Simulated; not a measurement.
**Geometry relaxation of H$_{2}$**

H$_{2}$, computed with RKS PBE0-D4/def2-TZVP.

Figures and captions count atoms from 1; the log counts them from 0 in places.

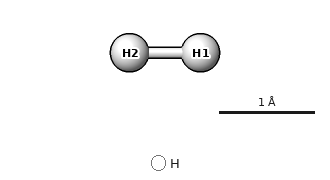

*The starting structure (ball-and-stick view, seen on its broad side; atoms are numbered from 1 in the order of the input).*

Bond lengths as drawn: H–H 0.75 Å.

Input
```yaml
crystal:
  periodic: [false, false, false]
  atoms:
    - {symbol: H, position_ang: [0.629088, -0.281765, 2.785013]}
    - {symbol: H, position_ang: [0.670080, -0.013677, 2.084877]}
basis:
  gaussian: {orbitals: def2-TZVP}
hamiltonian: {xc: pbe0, dispersion: d4}
relax: {f_tol: 0.005, max_steps: 200}
```

Command:
```bash
dft run in.yaml --threads 2 --pin off --events-out ev --progress --plain --max-ram 5222MiB
```

Log
```
Functional definition: PBE0
  name "PBE0"
  cite "Adamo & Barone, J. Chem. Phys. 110, 6158 (1999) doi:10.1063/1.478522"
  cite "Perdew, Burke & Ernzerhof, Phys. Rev. Lett. 77, 3865 (1996) doi:10.1103/PhysRevLett.77.3865"
  parent pbe
  parameter a = 0.25
  parameter kappa = 0.804
  parameter beta = 0.06672455060314922
  exchange = (1 - a)*pbe_x(kappa = kappa, mu = beta*pi^2/3) + a*exact_x
  correlation = pbe_c(beta = beta)
88 factors; their error is unknown
mean field evaluation 1: about -31.7052 eV, gradient 5.0e0 eV
mean field evaluation 2: about -31.7884 eV, gradient 7.3e-1 eV
mean field evaluation 4: about -31.7882 eV, gradient 5.9e-2 eV
mean field evaluation 8: about -31.7883 eV, gradient 1.7e-5 eV
mean field -31.78825431 eV, -1.1681967990 hartree, gradient 1.7e-5 eV, S^2 0.000000; 0 other end points of the search recorded, 0 dependent functions left out
the calculation of the forces begins
reference -31.78827020 eV, -1.1681973831 hartree; 1, 1 occupied and 11, 11 virtual orbitals, 88 factors
relax step   1: F+E_penalty+E_count = -31.78986255 eV  Δ(F+E_penalty+E_count) = +0.000e0 eV  max|allowed force component| = 1.563e-1 eV/Å  Δτ_max = 0.0000 Å  (15 SCF iters, accepted)
these checks for a lower state are left out or cut short: starts, cluster_reference, orbital_swaps, neighbouring_geometries, increment
88 factors; their error is unknown
mean field evaluation 16: about -31.7887 eV, gradient 8.2e-6 eV
mean field -31.78865262 eV, -1.1682114368 hartree, gradient 8.2e-6 eV, S^2 0.000000; 0 other end points of the search recorded, 0 dependent functions left out
the calculation of the forces begins
reference -31.78866849 eV, -1.1682120198 hartree; 1, 1 occupied and 11, 11 virtual orbitals, 88 factors
relax step   2: F+E_penalty+E_count = -31.79025919 eV  Δ(F+E_penalty+E_count) = -3.966e-4 eV  max|allowed force component| = 2.625e-3 eV/Å  Δτ_max = 0.0023 Å  (18 SCF iters, accepted)
88 factors; their error is unknown
mean field -31.78865262 eV, -1.1682114368 hartree, gradient 8.1e-6 eV, S^2 0.000000; 1 other end points of the search recorded, 0 dependent functions left out
the calculation of the forces begins
reference -31.78866849 eV, -1.1682120198 hartree; 1, 1 occupied and 11, 11 virtual orbitals, 88 factors
Total energy: -31.79027505 eV, -1.1682710599 hartree
Atom 0 at     0.629214    -0.280938     2.782853 Å, force     0.000154     0.001005    -0.002625 eV/Å
Atom 1 at     0.669954    -0.014504     2.087037 Å, force    -0.000154    -0.001005     0.002625 eV/Å
Dipole moment:     0.000000    -0.000000     0.000000 e Å
```

Trajectory as extended XYZ (Å, eV, eV/Å), 2 frames, from step=1 to step=2
```
2
Properties=species:S:1:pos:R:3:forces:R:3 step=1 energy=-31.78986
H     0.6291   -0.2818    2.7850    0.0092   0.0598  -0.1563
H     0.6701   -0.0137    2.0849   -0.0092  -0.0598   0.1563
2
Properties=species:S:1:pos:R:3:forces:R:3 step=2 energy=-31.79026
H     0.6292   -0.2809    2.7829    0.0002   0.0010  -0.0026
H     0.6700   -0.0145    2.0870   -0.0002  -0.0010   0.0026
```

Key numbers

| quantity | value |
| --- | --- |
| outcome | converged |
| total energy | −31.7903 eV |
| mean-field energy | −31.7887 eV |
| dispersion energy | −0.0016 eV |
| SCF solution under orbital rotations | stable |
| largest force (length of the vector) at the end | 0.003 eV/Å |
| dipole moment | 0.00 D |
| hardware | 2 threads of Arm Neoverse V1, 23 GiB of memory available, shared host |
| peak memory | 0.4 GiB |

Timing: the PBE0-D4/def2-TZVP relaxation behind this (2 atoms in its input) took 0.15 s (wall time) on 2 threads of Arm Neoverse V1. The machine was shared with other jobs. The program was a development build.
